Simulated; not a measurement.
# TaN: a jump of V, part 3 of 4

Aim: the barrier when V trades places with a neighbouring Ta vacancy in TaN, in a supercell of 12 host sites. The ends are relaxed and joined by a climbing-image nudged elastic band.

DFT PBE, scalar-relativistic, plane waves, PAW. Earlier steps stand in the parts before.

**6. More of the same log: V after trading places with the vacancy, charge +0, atoms relaxed**

Output, continued:

```text
SCF iter   4: F=—  HF=-44952.899549 eV  |F-HF|=—  |Δ(HF+E_count)|=   9.46e-6  Δρ=2.08e-5 (↑2.08e-5 ↓1.70e-5)  dr2=4.90e-6  dr2_m=5.99e-8  M=3.537 μB ∫|m|=3.778 μB  β_m=0.85  ethr=6.15e-8  ⟨swp⟩=2.0  Hψ=1777  notcnv=0
SCF iter   5: F=-44952.899547 eV  HF=-44952.899548 eV  |F-HF|=1.03e-6  |Δ(HF+E_count)|=   4.30e-7  Δρ=2.39e-5 (↑2.39e-5 ↓1.12e-5)  dr2=1.76e-6  dr2_m=1.40e-7  M=3.536 μB ∫|m|=3.778 μB  ethr=5.16e-9  ⟨swp⟩=14.6  Hψ=10222  notcnv=0
SCF 3 converged in 5 iterations: F = -44952.899547 eV  dr2 = 1.76e-6
relax step   3: F+E_penalty+E_count = -44952.89954736 eV  Δ(F+E_penalty+E_count) = -2.999e-3 eV  max|allowed force component| = 4.187e-3 eV/Å  Δτ_max = 0.0054 Å  (5 SCF iters, dr2 threshold 4.92e-6 eV, accepted)
iter 1 solved again at ethr=1.33e-9 eV; its pass at ethr=3.10e-3 eV (dr2=1.26e-6 eV) is discarded
SCF iter   1: F=—  HF=-44952.899548 eV  |F-HF|=—  |Δ(HF+E_count)|=         —  Δρ=1.28e-5 (↑1.28e-5 ↓1.19e-5)  dr2=1.26e-6  dr2_m=8.34e-9  M=3.537 μB ∫|m|=3.778 μB  β_m=0.65  ethr=1.33e-9  ⟨swp⟩=1.0  Hψ=2920  notcnv=0
preconditioner: auto → Kerker (q_TF=auto, 2.311 Å⁻¹)  [metal: Δε(μ)=0.024 eV  Ē_g=9.006 eV  σ=0.100 eV  W_gap=0.14  n_scr=22 (ndim 8)  ℏωp=23.3 eV  f_vac=0.043  D(μ)=3.07/eV (n_scr^D=20)]
spin=Collinear: Kerker preconditioning applied to the charge; magnetization (m = ρ↑ − ρ↓) channel mixes plain (no charge-response kernel on spin).
SCF iter   2: F=—  HF=-44952.899548 eV  |F-HF|=—  |Δ(HF+E_count)|=   7.98e-8  Δρ=6.81e-6 (↑6.81e-6 ↓6.36e-6)  dr2=4.09e-7  dr2_m=2.65e-9  M=3.537 μB ∫|m|=3.778 μB  β_m=0.45  ethr=1.33e-9  ⟨swp⟩=2.0  Hψ=1744  notcnv=0
SCF iter   3: F=—  HF=-44952.899548 eV  |F-HF|=—  |Δ(HF+E_count)|=   3.16e-8  Δρ=4.25e-6 (↑4.25e-6 ↓3.30e-6)  dr2=2.15e-7  dr2_m=2.80e-9  M=3.537 μB ∫|m|=3.778 μB  β_m=0.72  ethr=4.30e-10  ⟨swp⟩=2.0  Hψ=1460  notcnv=0
SCF iter   4: F=—  HF=-44952.899548 eV  |F-HF|=—  |Δ(HF+E_count)|=   2.00e-7  Δρ=2.07e-6 (↑2.07e-6 ↓1.60e-6)  dr2=7.10e-8  dr2_m=2.69e-10  M=3.537 μB ∫|m|=3.778 μB  β_m=0.86  ethr=2.26e-10  ⟨swp⟩=2.2  Hψ=2063  notcnv=0
SCF iter   5: F=-44952.899548 eV  HF=-44952.899548 eV  |F-HF|=5.02e-8  |Δ(HF+E_count)|=   2.80e-8  Δρ=5.01e-6 (↑5.01e-6 ↓1.53e-6)  dr2=7.04e-8  dr2_m=6.44e-9  M=3.537 μB ∫|m|=3.778 μB  ethr=7.47e-11  ⟨swp⟩=8.1  Hψ=8054  notcnv=0
SCF 4 converged in 5 iterations: F = -44952.899548 eV  dr2 = 7.04e-8
relax step   4: F+E_penalty+E_count = -44952.89954837 eV  Δ(F+E_penalty+E_count) = -1.005e-6 eV  max|allowed force component| = 3.987e-3 eV/Å  Δτ_max = 0.0000 Å  (5 SCF iters, accepted)
SCF converged after 5 iterations
Magnetization: 3.5366 μB (49.2683 up, 45.7317 down)
Absolute magnetization: 3.7809 μB (∫|ρ↑−ρ↓|, with the PAW one-centre terms)
Spin contamination: 0.1651 ħ² per cell (⟨S²⟩ above its minimum at these occupations)
Per-site moments (μB) at R_I (Å): [(2.61799419469621, 1.08560946149279), (0.01283283008361598, 0.8591517750939786), (0.01283283008361593, 0.8591517750939787), (0.012832830083615937, 0.8591517750939786), (0.012832830083615847, 0.8591517750939787), (0.03745550949314859, 0.8591517750939786), (-0.030201852083144572, 0.8799502738708345), (0.037455509493148825, 0.8591517750939787), (-0.030201852083144323, 0.8799502738708347), (0.037455509493148714, 0.8591517750939787), (-0.030201852083144114, 0.8799502738708345)]
Free energy (F): -44952.899548 eV
Harris-Foulkes:  -44952.899548 eV  (|F-HF|=5.02e-8)
Internal energy: -44952.884187 eV  (E = F + TS)
E sigma→0 (E₀):  -44952.891868 eV
Entropy (-TS):   -0.015361 eV (-1.396 meV/atom)
Fermi energy:    14.650452 eV
--- Per-component energies (eV) ---
  E_band       = -754.591819
  E_kinetic    = 2583.258280
  E_local      = -5772.205617  (includes V_loc(G=0)·N_el)
  E_nonlocal   = 292.848298
  E_hartree    = 2176.025015
  E_xc         = -1363.481959
  E_vxc        = -1438.090312  (∫ρ·V_xc dr)
  E_paw        = -35468.119404  (= ΣΔE_a)
  E_vpaw       = -772.452183  (= ΣTr[D̂ρ^β])
  E_aug_tail   = 0.001566  (compensation charges beyond the density's cutoff)
  E_ewald      = -7401.210367
  E_smearing   = -0.015361  (= −TS)
  E_closure    = 0.000000  (closes the sum)
  Σ components = -44952.899548   (vs F -44952.899548, Δ=0.00e0)
--- Forces (eV/Å), atoms counted from 1 ---
  atom   1  V      0.00000000    -0.00000000     0.00000000
  atom   2  Ta    -0.00000000     0.00000000    -0.00398656
  atom   3  Ta     0.00000000     0.00000000     0.00398656
  atom   4  Ta     0.00000000    -0.00000000    -0.00398656
  atom   5  Ta     0.00000000    -0.00000000     0.00398656
  atom   6  N      0.00000000    -0.00000000     0.00000000
  atom   7  N      0.00000000    -0.00000000     0.00000000
  atom   8  N      0.00000000     0.00000000     0.00000000
  atom   9  N      0.00000000    -0.00000000     0.00000000
  atom  10  N      0.00000000     0.00000000     0.00000000
  atom  11  N      0.00000000     0.00000000     0.00000000
  max |Σ_I F_I| component: 2.31e-17 eV/Å
--- Band table (eV; the first three rows and the last of 20) ---
  k-point 0 ↑: bands = ["-54.6022", "-54.5637", "-54.5604", "-54.5226", "-50.4161", "-24.3676", "-24.3676", "-24.1717", "-21.6548", "-21.4722", "-21.4279", "-21.4279", "-21.2958", "-21.2958", "-21.0299", "-21.0299", "-20.9324", "-20.9324", "-20.8529", "-20.7374", "-2.7536", "-0.7677", "-0.7677", "-0.2653", "0.1282", "0.1282", "5.2507", "6.4992", "7.3909", "7.3909", "8.5508", "8.5508", "8.6140", "8.6140", "9.0786", "9.0786", "9.4163", "10.3148", "11.6893", "11.6893", "12.0587", "12.0587", "12.1099", "13.1195", "13.1195", "13.1222", "13.8979", "13.9589", "13.9589", "14.2341", "15.6539", "15.6539", "15.7536", "15.8368", "15.8368", "16.4594", "16.9334", "16.9334", "17.8587", "18.4964"]
  k-point 1 ↑: bands = ["-54.5919", "-54.5708", "-54.5536", "-54.5327", "-50.4161", "-24.3675", "-24.3675", "-24.1717", "-21.4482", "-21.3928", "-21.3928", "-21.3319", "-21.3319", "-21.2833", "-21.0814", "-21.0045", "-21.0045", "-20.9583", "-20.9583", "-20.9430", "-2.1562", "-1.0743", "-0.5278", "-0.5278", "-0.1153", "-0.1153", "6.2969", "7.6774", "7.8289", "7.8289", "7.9956", "8.5364", "8.5364", "8.6491", "8.6491", "8.8589", "8.8589", "9.2401", "10.8033", "10.8033", "11.1906", "11.1906", "12.9213", "13.1933", "13.8082", "13.8930", "13.8930", "14.0765", "14.0765", "14.2499", "14.6399", "16.3426", "16.3426", "16.5198", "16.5926", "16.5926", "17.7213", "17.7213", "17.8265", "17.9346"]
  k-point 2 ↑: bands = ["-54.5990", "-54.5670", "-54.5572", "-54.5257", "-50.4161", "-24.3678", "-24.3677", "-24.1718", "-21.6395", "-21.4879", "-21.4364", "-21.3993", "-21.3035", "-21.2694", "-21.0606", "-21.0207", "-20.9597", "-20.9242", "-20.8432", "-20.7472", "-2.5715", "-0.7792", "-0.7493", "-0.3004", "-0.2221", "0.1275", "5.7559", "6.6286", "7.5587", "7.6149", "8.3128", "8.3963", "8.5684", "8.6745", "9.1358", "9.2483", "9.3859", "10.1224", "11.0491", "11.5843", "11.6560", "11.9121", "12.0995", "12.5130", "13.1476", "13.1514", "13.4074", "14.1216", "14.3720", "14.9322", "14.9964", "15.7432", "15.7605", "16.3006", "16.5463", "16.9848", "17.0541", "17.3629", "17.4677", "18.0348"]
  k-point 9 ↓: bands = ["-54.5660", "-54.5581", "-54.5450", "-54.5372", "-47.7439", "-21.8210", "-21.8204", "-21.4174", "-21.3607", "-21.3574", "-21.3296", "-21.2984", "-21.2353", "-21.1803", "-21.1377", "-21.0848", "-21.0026", "-20.9758", "-20.9586", "-20.9144", "-1.4470", "-1.1077", "-0.7406", "-0.6169", "-0.5861", "-0.1104", "7.2398", "7.3819", "7.5465", "7.8365", "8.1026", "8.2141", "8.9635", "9.1244", "9.1588", "9.3194", "9.4642", "9.7332", "10.2677", "10.3440", "10.5224", "11.2092", "11.2805", "12.0352", "14.6763", "15.1316", "15.4440", "15.5532", "15.8486", "16.0489", "16.6054", "16.8584", "16.9466", "17.0438", "17.0553", "17.4314", "17.4427", "17.6413", "17.8361", "17.9669"]
--- Relaxed structure (4 steps of the walk, 4 accepted, 0 SCFs on fresh bases) ---
  F+E_penalty+E_count = -44952.89954837 eV   max|allowed force component| = 3.987e-3 eV/Å
  atoms:
    - { symbol: V, position: [-3.308809643349662e-35, 8.967397762810924e-35, 1.3493571711364825e-19] }
    - { symbol: Ta, position: [0.6666666666666667, 0.3333333333333333, 0.2562251216516694] }
    - { symbol: Ta, position: [0.6666666666666667, 0.3333333333333333, 0.7437748783483308] }
    - { symbol: Ta, position: [0.3333333333333333, 0.6666666666666666, 0.2562251216516694] }
    - { symbol: Ta, position: [0.3333333333333333, 0.6666666666666666, 0.7437748783483308] }
    - { symbol: N, position: [2.7646764976476615e-35, 0.49999999999999994, 0.5] }
    - { symbol: N, position: [4.7611650248925025e-36, 0.49999999999999994, 1.3493571711364825e-19] }
    - { symbol: N, position: [0.5, 0.5, 0.5] }
    - { symbol: N, position: [0.5, 0.5, 1.3493571711364825e-19] }
    - { symbol: N, position: [0.5, 2.7755575615628914e-17, 0.5] }
    - { symbol: N, position: [0.5, 2.7755575615628914e-17, 1.3493571711364825e-19] }
--- Löwdin populations: 11 sites ---
  site symbol       q [e]    m [muB]
     0      V     12.2668     3.2570
     1     Ta     11.9486     0.0546
     2     Ta     11.9486     0.0546
     3     Ta     11.9486     0.0546
     4     Ta     11.9486     0.0546
     5      N      5.6910     0.0436
     6      N      5.7768    -0.0433
     7      N      5.6910     0.0436
     8      N      5.7768    -0.0433
     9      N      5.6910     0.0436
    10      N      5.7768    -0.0433
  spilling = 0.005636 (of n_electrons = 95.000000)
```

Wall time 49 s (4 threads of Intel Xeon at 2.50GHz (Skylake/Cascade Lake), shared host); peak memory 0.67 GiB.

Step by step:

```tsv
step	energy from step 1 (eV/cell)	largest force component (eV/Å)
1	0.0000	1.8759
2	-0.1343	0.2806
3	-0.1373	0.0042
4	-0.1373	0.0040
```

Step 1 is the start. Step 4 solves the same geometry again.

The largest move, 0.04 Å, is shared by several atoms, Ta3 among them.

The cell's moment is 3.54 μB; within the atoms' spheres the largest parts sit on V1 (2.62).

The maps below use the cell's axes, with the origin moved to put the defect at the centre.

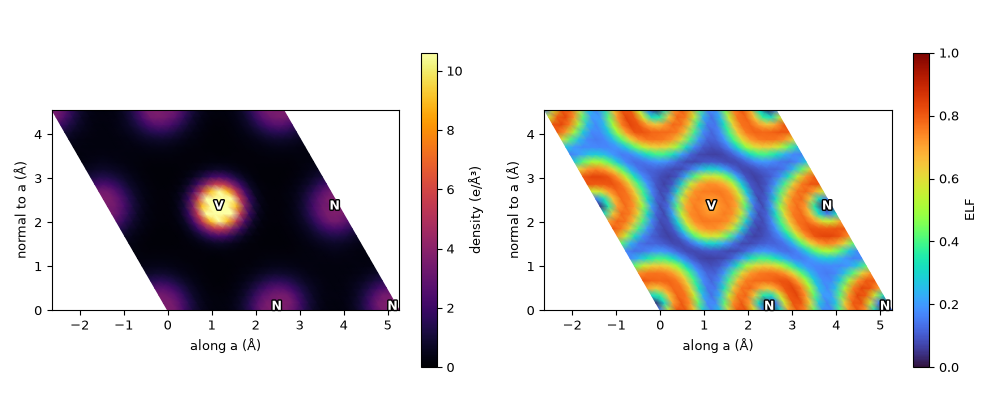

Density (left) and ELF (right) in a lattice plane of the grid's cell (edges 5.26 and 5.26 Å, at 0.500 of the third edge), which holds V and N. Only atoms in the plane are labelled; the density scale stops at 10.61 e/Å³. Both are smooth fields of the valence electrons: close to the nuclei they are not physical.

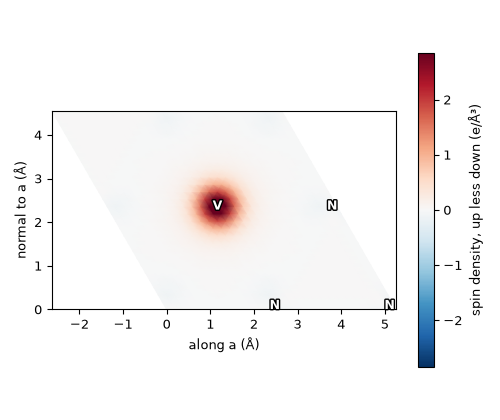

Spin density in a lattice plane of the grid's cell (edges 5.26 and 5.26 Å, at 0.500 of the third edge), which holds V and N.

Outside the cores ELF peaks at 0.84 in the shell around N, 0.7 Å from N.

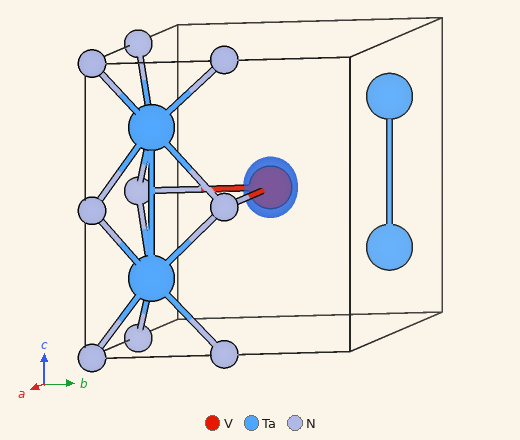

Surfaces of spin density at ±0.880 e/Å³ (blue: more up, orange: more down), with the defect at the middle of the cell.

**7. Nudged elastic band, a jump of 2.92 Å**

The two ends are the relaxed cells above.

input.yaml

```yaml
crystal:
  lattice:
    - [-2.6317805127, 4.5583775624, 0.0]
    - [5.2635610254, 0.0, 0.0]
    - [0.0, 0.0, -5.8436023298]
  atoms:
    - { symbol: V, position: [0.0, 0.0, 0.5], spin: 2.88 }
    - { symbol: Ta, position: [0.6666666667, 0.3333333333, 0.243774687] }
    - { symbol: Ta, position: [0.6666666667, 0.3333333333, 0.756225313] }
    - { symbol: Ta, position: [0.3333333333, 0.6666666667, 0.243774687] }
    - { symbol: Ta, position: [0.3333333333, 0.6666666667, 0.756225313] }
    - { symbol: "N", position: [0.0, 0.5, 0.5] }
    - { symbol: "N", position: [0.0, 0.5, 0.0] }
    - { symbol: "N", position: [0.5, 0.5, 0.5] }
    - { symbol: "N", position: [0.5, 0.5, 0.0] }
    - { symbol: "N", position: [0.5, 0.0, 0.5] }
    - { symbol: "N", position: [0.5, 0.0, 0.0] }
basis:
  ecutwfc: 420
  xc_grid: 2
kpoints:
  mp_grid: { grid: [5, 5, 4], shift: [0.0, 0.0, 0.5] }
hamiltonian:
  xc: pbe
scf:
  occupations: { method: gaussian, width: 0.1 }
output:
  forces: true
magnetization:
  spin_polarized: true
neb:
  images: 5
  f_tol: 0.05
  max_iterations: 70
  order_check: false
  final_atoms:
    - { symbol: V, position: [0.0, 0.0, 0.0] }
    - { symbol: Ta, position: [0.6666666667, 0.3333333333, 0.2562251217] }
    - { symbol: Ta, position: [0.6666666667, 0.3333333333, 0.7437748783] }
    - { symbol: Ta, position: [0.3333333333, 0.6666666667, 0.2562251217] }
    - { symbol: Ta, position: [0.3333333333, 0.6666666667, 0.7437748783] }
    - { symbol: "N", position: [0.0, 0.5, 0.5] }
    - { symbol: "N", position: [0.0, 0.5, 0.0] }
    - { symbol: "N", position: [0.5, 0.5, 0.5] }
    - { symbol: "N", position: [0.5, 0.5, 0.0] }
    - { symbol: "N", position: [0.5, 0.0, 0.5] }
    - { symbol: "N", position: [0.5, 0.0, 0.0] }
```

Started as:

```console
$ dft run input.yaml --threads 4 --pin off --max-ram 10240MiB --backend cpu --events-out ev --progress --plain --runs-dir out
```

Output, shortened:

```text
Warning: neb: disabling space-group detection — the band's intermediate images generally break the endpoint symmetry, so no spatial operation reduces the k-mesh or symmetrises the density, except that a semilocal band can use its path's symmetry ahead of convergence; time reversal is [...]
Warning: RAYON_NUM_THREADS=4 ignored (pool sized by the plan → 4); use --threads N
[...]
[... 3 set-up lines as earlier in the session ...]
[...]
spin=Collinear: Kerker preconditioning applied to the charge; magnetization (m = ρ↑ − ρ↓) channel mixes plain (no charge-response kernel on spin).
[...]
spin-set hold released at iteration 13 (site moments contracting): the magnetisation degrees of freedom join the quasi-Newton model from the next iteration; the mixer history was flushed
[...]
SCF iter  16: F=—  HF=-44952.899548 eV  |F-HF|=—  |Δ(HF+E_count)|=   6.89e-5  Δρ=4.20e-5 (↑4.20e-5 ↓7.38e-6)  dr2=4.49e-6  dr2_m=4.40e-7  M=3.537 μB ∫|m|=3.778 μB  β_m=0.81  ethr=8.90e-10  ⟨swp⟩=2.9  Hψ=10142  notcnv=0  defer=569
```

**8. The log goes on: climbing-image band for the jump of V by 2.92 Å**

Output, continued, shortened:

```text
SCF iter  17: F=—  HF=-44952.899548 eV  |F-HF|=—  |Δ(HF+E_count)|=   1.96e-7  Δρ=6.27e-6 (↑6.27e-6 ↓3.38e-6)  dr2=1.23e-7  dr2_m=1.39e-8  M=3.537 μB ∫|m|=3.778 μB  β_m=0.90  ethr=8.90e-10  ⟨swp⟩=2.1  Hψ=9803  notcnv=0  defer=569
[...]
    - { symbol: N, position: [-2.5767127257169147e-10, 0.500000000721507, -0.003682332464725455] }
    - { symbol: N, position: [0.5000000003997384, 0.5000000007545478, 0.5036823657380723] }
    - { symbol: N, position: [0.4999999991419746, 0.49999999898012787, -0.003682382845386041] }
    - { symbol: N, position: [0.5000000009717266, -1.462603926860595e-10, 0.5036823636727374] }
    - { symbol: N, position: [0.49999999986068877, -1.7792928241888717e-10, -0.0036823802121868894] }
```

It took 37 min on 4 threads of Intel Xeon at 2.50GHz (Skylake/Cascade Lake), shared host; peak memory 3.4 GiB.

(Continued in part 4 of 4.)
